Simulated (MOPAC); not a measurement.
# CO2 (carbon dioxide): PM6-D3H4

Aim: a geometry optimisation of CO2 (carbon dioxide). 

Program for the calculation: MOPAC 23.2.5.

10 further runs of the same task are left out: 10 set aside as unsound or not needed.

**The experiment to reproduce.**

From Active Thermochemical Tables, for the gas at 298.15 K: heat of formation -94 kcal/mol.

How close the calculation comes is told below.

**1. The structure to begin with**

CO2 has 3 atoms, charge 0, and is taken as a singlet. SMILES: `O=C=O`. All atoms were displaced at random from a relaxed shape. The run starts from this shape.

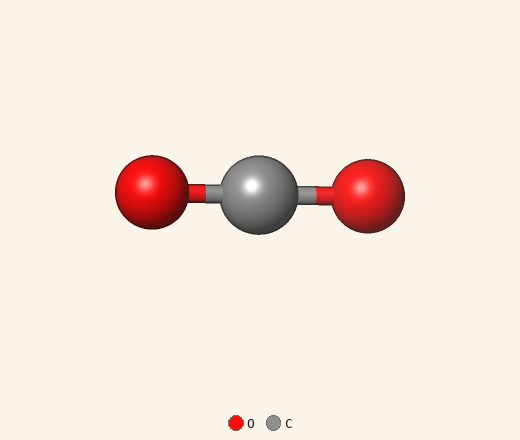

The structure, seen from a chosen angle (oxygen red, carbon grey).

**2. A structure relaxation at PM6-D3H4**

run.mop

```
PM6-D3H4 DISP BONDS GRADIENTS CYCLES=300 GNORM=0.02 AUX(PRECISION=6) T=10M THREADS=1


O      0.364559    -1.085500     0.098338
C      0.005610    -0.000280     0.005293
O     -0.370235     1.104937    -0.075883
```

Command:

```
$ mopac run.mop
```

run.out:

```text
MOPAC v23.2.5
PM6-D3H4 CALCULATION RESULTS
[...]
 *  GNORM      - EXIT WHEN GRADIENT NORM DROPS BELOW 0.020
[...]
           Empirical Formula: C O2  =     3 atoms
      MOLECULAR POINT GROUP   :   D2h
[...]
 CYCLE:     1 TIME:   0.008 TIME LEFT: 10.00M  GRAD.:    75.999 HEAT: -84.15288
[...]
 CYCLE:    17 TIME:   0.000 TIME LEFT: 10.00M  GRAD.:     0.064 HEAT: -84.81338
[...]
     SCF FIELD WAS ACHIEVED
[...]
                              SUM =        -84.81338 KCAL/MOL = FINAL HEAT OF FORMATION
          TOTAL ENERGY            =       -705.70976 EV
          ELECTRONIC ENERGY       =      -1346.47639 EV
          CORE-CORE REPULSION     =        640.76663 EV
          COSMO AREA              =         65.58 SQUARE ANGSTROMS
          COSMO VOLUME            =         47.29 CUBIC ANGSTROMS
          GRADIENT NORM           =          0.06404          =       0.03697 PER ATOM
          IONIZATION POTENTIAL    =         12.992233 EV
          HOMO LUMO ENERGIES (EV) =        -12.992  0.250
          NO. OF FILLED LEVELS    =          8
          MOLECULAR WEIGHT        =         44.0098         POINT GROUP:  D*h
[...]
                             CARTESIAN COORDINATES
   1    O        0.370820592    -1.099623625     0.097448290
   2    C       -0.000284574     0.006696262     0.009433874
   3    O       -0.371389307     1.113016124    -0.078581100
           Empirical Formula: C O2  =     3 atoms
      MOLECULAR POINT GROUP   :   D*h
[...]
              NET ATOMIC CHARGES AND DIPOLE CONTRIBUTIONS
  ATOM NO.   TYPE          CHARGE      No. of ELECS.   s-Pop       p-Pop
    1          O          -0.319710        6.3197     1.84865     4.47106
    2          C           0.639419        3.3606     1.05817     2.30241
    3          O          -0.319710        6.3197     1.84865     4.47106
 DIPOLE           X         Y         Z       TOTAL
 POINT-CHG.    -0.000     0.000     0.000     0.000
 HYBRID        -0.000     0.000     0.000     0.000
 SUM           -0.000     0.000     0.000     0.000
[...]
 * JOB ENDED NORMALLY *
[...]
```

Run time: 0.06 s. Hardware: 1 thread of Arm Neoverse N1, shared host.

Step by step:

```tsv
step	energy from the first frame kept (eV)	largest force (eV/Å)
0	0.0000	2.4681
1	-0.0232	1.0508
2	-0.0283	0.1537
3	-0.0286	0.0402
4	-0.0286	0.0312
5	-0.0286	0.0028
6	-0.0286	0.0020
7	-0.0286	0.0020
8	-0.0286	0.0020
9	-0.0286	0.0020
10	-0.0286	0.0020
11	-0.0286	0.0020
12	-0.0286	0.0027
13	-0.0286	0.0020
14	-0.0286	0.0020
15	-0.0286	0.0020
16	-0.0286	0.0020
```

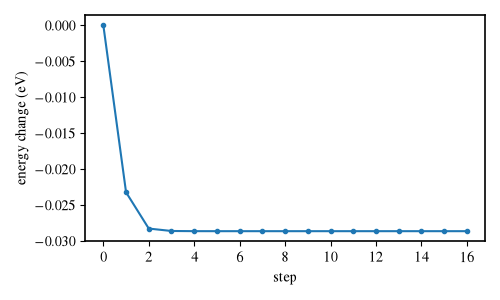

Energy along the run.

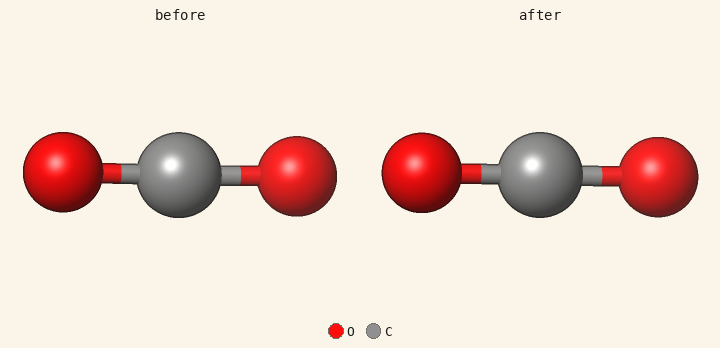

Before and after, at one scale.

After the run. Bond lengths: O1–C2 1.170 Å, C2–O3 1.170 Å. Angles: O1–C2–O3 180.0°.

**3. Outcome**

At PM6-D3H4:

```
               quantity           value
total energy at the end    -25.93436 Eh
          dipole moment          0.00 D
            HOMO energy       -12.99 eV
            LUMO energy         0.25 eV
          HOMO–LUMO gap        13.24 eV
      dispersion energy     0.00 kJ/mol
      heat of formation  -84.8 kcal/mol
```

**Reading.** At the final geometry: Bond lengths: O1–C2 1.170 Å, C2–O3 1.170 Å. Angles: O1–C2–O3 180.0°. The optimisation took 16 steps and changed the energy by -0.029 eV. The measured heat of formation at 298 K is -94.0 kcal/mol (Active Thermochemical Tables); the method is off by +9.2 kcal/mol.
